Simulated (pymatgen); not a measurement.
# Fe₂Si: X-ray and neutron lines compared

Fe₂Si in the trigonal space group P3̄m1; a = 4.052 Å and c = 5.085 Å. The two patterns below are simulations from the same structure, for Cu Kα₁ radiation (1.5406 Å) and neutrons of 1.622 Å (without magnetic scattering). The axis d doesn’t depend on the wavelength, so lines of the same planes stand at the same place.

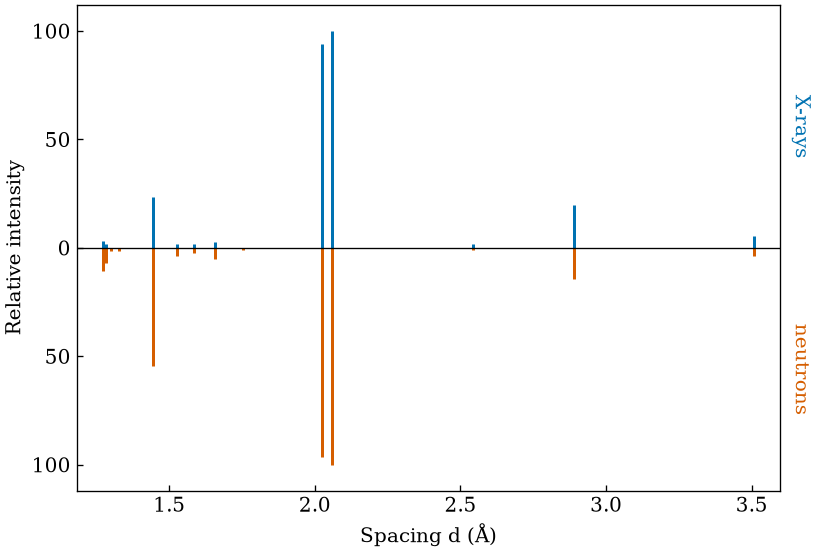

(102), at d = 2.059 Å, is the strongest line with both in the range shown. (022) goes from 23 % with X-rays to 55 % with neutrons. X-rays scatter from electrons, so Fe with 26 of them outweighs Si with 14, and the atoms' scattering falls off towards small d. Neutrons scatter from nuclei, without such a fall-off, and with scattering lengths that have nothing to do with the number of electrons: 9.4 fm for Fe and 4.1 fm for Si. The X-ray pattern was computed with B factors of 1.7 to 2.1 Å², the neutron pattern with the atoms at rest. Both patterns are scaled to their strongest line in the range shown; lines under about 1 % are missing.

Run times and hardware (pymatgen, Fe2Si), all on 1 thread of Arm Neoverse V2, shared host:

| run | wall time |
| --- | --- |
| X-ray powder pattern | 1.2 s |
| neutron powder pattern | 1.2 s |
